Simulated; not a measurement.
# YB₄ seen along its three axes

YB₄, tetragonal, space group P4/mbm (No. 127); a = 7.095 Å and c = 4.011 Å. The picture shows the structure after relaxing cell and atoms with r²SCAN with rVV10 dispersion.

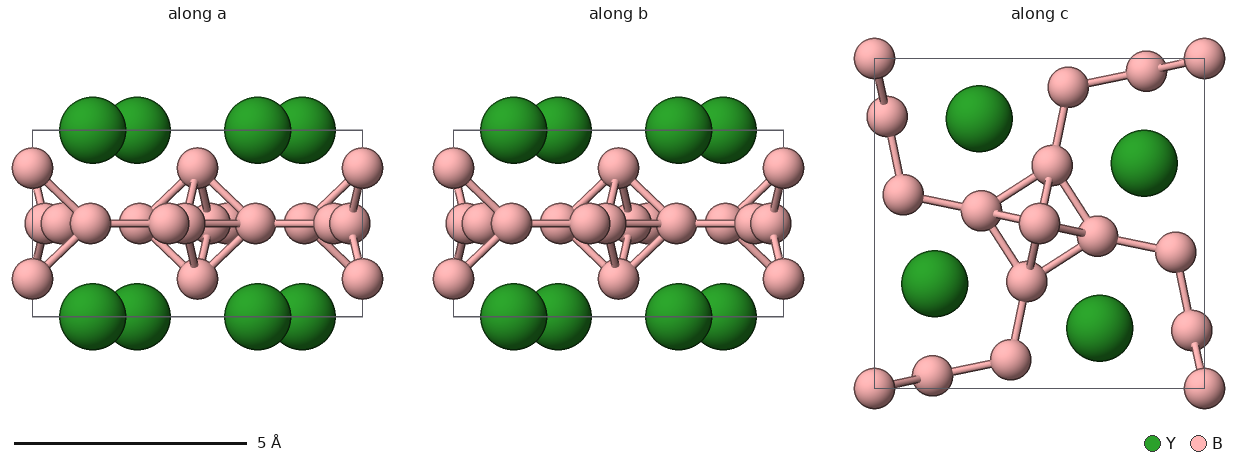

Down c the outline of the cell is a square, 7.09 Å on a side. The other two views show the cell's height c = 4.01 Å.

Atoms that lie behind one another merge in such a view: the 30 balls drawn show at 26 places down a, 26 places down b and 21 places down c.

The run (cell relaxation, r2SCAN+rVV10, YB4, 20 atoms, k-mesh 4×4×8, cutoff 500 eV) took 92 s on 8 threads of Arm Neoverse V1, shared host.
